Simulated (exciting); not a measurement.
# GaS: the S K edge from the Bethe–Salpeter equation

How far do the exchange and direct terms reshape the S K edge of GaS?

Main program and level: exciting sodium; X-ray absorption, core-level Bethe-Salpeter equation, exchange and statically screened direct term, Tamm-Dancoff, all-electron LAPW+lo LDA.

## Step 1: Set-up

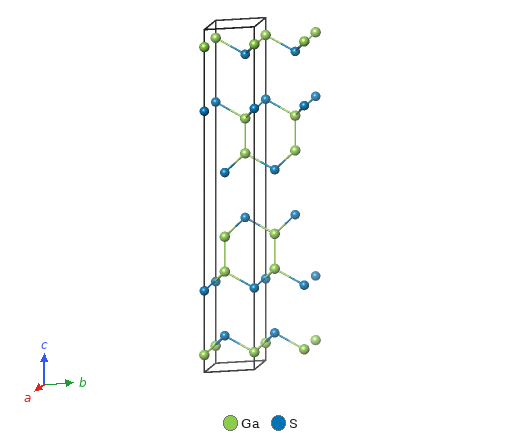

The starting structure, seen slightly off an axis (gallium green, sulfur blue). 1×2×1 cells are drawn. This picture shows the conventional cell, with its axes. Bonds to atoms that aren't drawn are left out. Some periodic images of atoms are drawn too.

Structure file:

```cif
data_structure
_symmetry_space_group_name_H-M 'R-3m:H'
_symmetry_Int_Tables_number 166
_cell_length_a 3.6036
_cell_length_b 3.6036
_cell_length_c 23.9679
_cell_angle_alpha 90.000
_cell_angle_beta 90.000
_cell_angle_gamma 120.000
_cell_volume 269.55
loop_
_atom_site_label
_atom_site_type_symbol
_atom_site_symmetry_multiplicity
_atom_site_Wyckoff_symbol
_atom_site_fract_x
_atom_site_fract_y
_atom_site_fract_z
_atom_site_occupancy
Ga1 Ga 6 c 0.00000 0.00000 0.05082 1
S1 S 6 c 0.66667 0.33333 0.09528 1
```

Differences between curves are given as r.m.s. difference over r.m.s. height.

## Step 2: Ground state

The species files are the program's own, with muffin-tin radii set in the input.

input.xml reads:

```
<input>
  <title>GaS</title>
  <structure speciespath="." autormt="false" epslat="1.0e-5">
    <crystal>
      <basevect>3.4049545395 1.9658514199 15.0975993018</basevect>
      <basevect>-3.4049545395 1.9658514199 15.0975993018</basevect>
      <basevect>0.0000000000 -3.9317028399 15.0975993018</basevect>
    </crystal>
    <species speciesfile="Ga.xml" rmt="2.233">
      <atom coord="0.0508241900 0.0508241900 0.0508241900"/>
      <atom coord="0.9491758100 0.9491758100 0.9491758100"/>
    </species>
    <species speciesfile="S.xml" rmt="2.052">
      <atom coord="0.7619481300 0.7619481300 0.7619481300"/>
      <atom coord="0.2380518700 0.2380518700 0.2380518700"/>
    </species>
  </structure>
  <groundstate do="fromscratch" xctype="LDA_PW" ngridk="3 3 3" rgkmax="7" gmaxvr="14" nempty="8" swidth="0.001" maxscl="100" epsengy="1e-5"/>
</input>
```

On the command line:

```sh
$ OMP_NUM_THREADS=1 mpirun -n 4 exciting
```

Log:

```text
EXCITING SODIUM started
********************************************************************************
* Ground-state run starting from atomic densities                              *
********************************************************************************
+ Starting initialization                                                      +
 Lattice vectors (cartesian) :
      3.4049545395      1.9658514199     15.0975993018
     -3.4049545395      1.9658514199     15.0975993018
      0.0000000000     -3.9317028399     15.0975993018
 Reciprocal lattice vectors (cartesian) :
      0.9226533327      0.5326941500      0.1387237176
     -0.9226533327      0.5326941500      0.1387237176
     -0.0000000000     -1.0653883000      0.1387237176
 Unit cell volume                           :     606.3468889145
 Brillouin zone volume                      :       0.4090896119
 Species :    1 (Ga)
     parameters loaded from                 :    Ga.xml
     name                                   :    gallium
     nuclear charge                         :     -31.00000000
     electronic charge                      :      31.00000000
     atomic mass                            :  127097.25380000
     muffin-tin radius                      :       2.23300000
     # of radial points in muffin-tin       :     350
     atomic positions (lattice) :
       1 :   0.00000000  0.00000000  0.00000000
       2 :   0.89835162  0.89835162  0.89835162
 Species :    2 (S)
     parameters loaded from                 :    S.xml
     name                                   :    sulphur
     nuclear charge                         :     -16.00000000
     electronic charge                      :      16.00000000
     atomic mass                            :   58452.74216000
     muffin-tin radius                      :       2.05200000
     # of radial points in muffin-tin       :     300
     atomic positions (lattice) :
       1 :   0.71112394  0.71112394  0.71112394
       2 :   0.18722768  0.18722768  0.18722768
 Total number of atoms per unit cell        :       4
 Spin treatment                             :    spin-unpolarised
 Number of Bravais lattice symmetries       :      12
 Number of crystal symmetries               :      12
 k-point grid                               :       3    3    3
 Total number of k-points                   :       6
 k-point set is reduced with crystal symmetries
 R^MT_min * |G+k|_max (rgkmax)              :       7.00000000
 Species with R^MT_min                      :       2 (S)
 Maximum |G+k| for APW functions            :       3.41130604
 Maximum |G| for potential and density      :      14.00000000
 G-vector grid sizes                        :      72    72    72
 Total number of G-vectors                  :   28075
 Maximum angular momentum used for
     APW functions                          :       8
     computing H and O matrix elements      :       8
     potential and density                  :       8
     inner part of muffin-tin               :       2
 Total nuclear charge                       :     -94.00000000
 Total electronic charge                    :      94.00000000
 Total core charge                          :      56.00000000
 Total valence charge                       :      38.00000000
 Number of empty states                     :       8
 Total number of valence states             :      28
 Maximum Hamiltonian size                   :     451
 Maximum number of plane-waves              :     415
 Total number of local-orbitals             :      36
 Exchange-correlation type                  :       3
     Perdew-Wang, Phys. Rev. B 45, 13244 (1992)
 Smearing scheme                            :    Gaussian
 Smearing width                             :       0.00100000
 Using multisecant Broyden potential mixing
+ Ending initialization                                                        +
********************************************************************************
* Groundstate module started                                                   *
********************************************************************************
 Output level for this task is set to normal
+ Self-consistent loop started                                                 +
 Density and potential initialised from atomic data
+ SCF iteration number :    1                                                  +
 Total energy                               :     -4675.10915290
 _______________________________________________________________
 Fermi energy                               :         0.13212847
 Kinetic energy                             :      4759.39325607
 Coulomb energy                             :     -9239.98025915
 Exchange energy                            :      -186.47970333
 Correlation energy                         :        -8.04244649
 DOS at Fermi energy (states/Ha/cell)       :         0.00000000
 Electron charges :
     core                                   :        56.00000000
     core leakage                           :         0.00422286
     valence                                :        38.00000000
     interstitial                           :         6.88469487
     charge in muffin-tin spheres :
                  atom     1    Ga          :        29.27302772
                  atom     2    Ga          :        29.27302772
                  atom     3     S          :        14.28462484
                  atom     4     S          :        14.28462484
     total charge in muffin-tins            :        87.11530513
     total charge                           :        94.00000000
 Estimated fundamental gap                  :         0.08140393
        valence-band maximum at    5      0.3333  0.3333  0.3333
     conduction-band minimum at    5      0.3333  0.3333  0.3333
[... further iterations ...]
| Convergence targets achieved. Performing final SCF iteration                 +
 Total energy                               :     -4678.74963399
 _______________________________________________________________
 Fermi energy                               :         0.14431820
 Kinetic energy                             :      4756.69896828
 Coulomb energy                             :     -9240.91059942
 Exchange energy                            :      -186.49805686
 Correlation energy                         :        -8.03994598
 DOS at Fermi energy (states/Ha/cell)       :         0.00000000
 Electron charges :
     core                                   :        56.00000000
     core leakage                           :         0.00410470
     valence                                :        38.00000000
     interstitial                           :         7.08437762
     charge in muffin-tin spheres :
                  atom     1    Ga          :        29.37792660
                  atom     2    Ga          :        29.37792660
                  atom     3     S          :        14.07988459
                  atom     4     S          :        14.07988459
     total charge in muffin-tins            :        86.91562238
     total charge                           :        94.00000000
 Estimated fundamental gap                  :         0.07134305
        valence-band maximum at    5      0.3333  0.3333  0.3333
     conduction-band minimum at    5      0.3333  0.3333  0.3333
+ Self-consistent loop stopped                                                 +
 STATE.OUT is written
********************************************************************************
* Groundstate module stopped                                                   *
********************************************************************************
 Total time spent (seconds)                 :        25.26
| EXCITING SODIUM stopped                                                      =
```

Elapsed: 27 s, on 4 MPI ranks of Arm Neoverse V2, shared host.

The mesh shows a gap of 1.94 eV. Core levels (Dirac, from the valence top):

```
atom  level  energy (eV)
  Ga  2s1/2      -1254.5
  Ga  2p1/2      -1111.3
  Ga  2p3/2      -1083.7
  Ga  3s1/2       -142.4
  Ga  3p1/2        -96.1
  Ga  3p3/2        -92.4
   S  1s1/2      -2390.2
   S  2s1/2       -204.1
   S  2p1/2       -150.7
   S  2p3/2       -149.4
```

## Step 3: A richer basis for the empty states

Each species file gets more local orbitals, built from u and its energy derivative at 0.15 Ha and u at 0.9 Ha.

input.xml is that of step 2.

SPECIES.xml, added lines reads:

```
<lo l="L">  <!-- L = 0, 1, 2 -->
  <wf matchingOrder="0" trialEnergy="0.1500" searchE="false"/>
  <wf matchingOrder="1" trialEnergy="0.1500" searchE="false"/>
  <wf matchingOrder="0" trialEnergy="0.9000" searchE="false"/>
</lo>
```

On the command line:

```sh
$ OMP_NUM_THREADS=1 mpirun -n 4 exciting
```

Log:

```text
EXCITING SODIUM started
********************************************************************************
* Ground-state run starting from atomic densities                              *
********************************************************************************
+ Starting initialization                                                      +
[... lattice and species ...]
 Spin treatment                             :    spin-unpolarised
 Number of Bravais lattice symmetries       :      12
[...]
valence-band maximum at    5      0.3333  0.3333  0.3333
     conduction-band minimum at    5      0.3333  0.3333  0.3333
+ Self-consistent loop stopped                                                 +
 STATE.OUT is written
********************************************************************************
* Groundstate module stopped                                                   *
********************************************************************************
 Total time spent (seconds)                 :        28.00
| EXCITING SODIUM stopped                                                      =
[key lines of the parts left out:]
Total energy                               :     -4678.75049197
Fermi energy                               :         0.14470878
```

Elapsed: 30 s, on 4 MPI ranks.

Against the first ground state the total energy moves by -6 meV an atom and the gap by 0.00 eV.

(Part 1 of 3 ends here.)

[Banner, clock and machine lines of the logs are left out without a mark of their own.]

[Logs are printed without paths, hosts, clocks, repeated set-up lines and the standing remarks that a program may print on its own settings, such as how far it seeks lower states.]

[Hosts, paths, dates, database ids (printed as entryN), source tags and the programs' standing remarks are cut or masked in the printed files.]
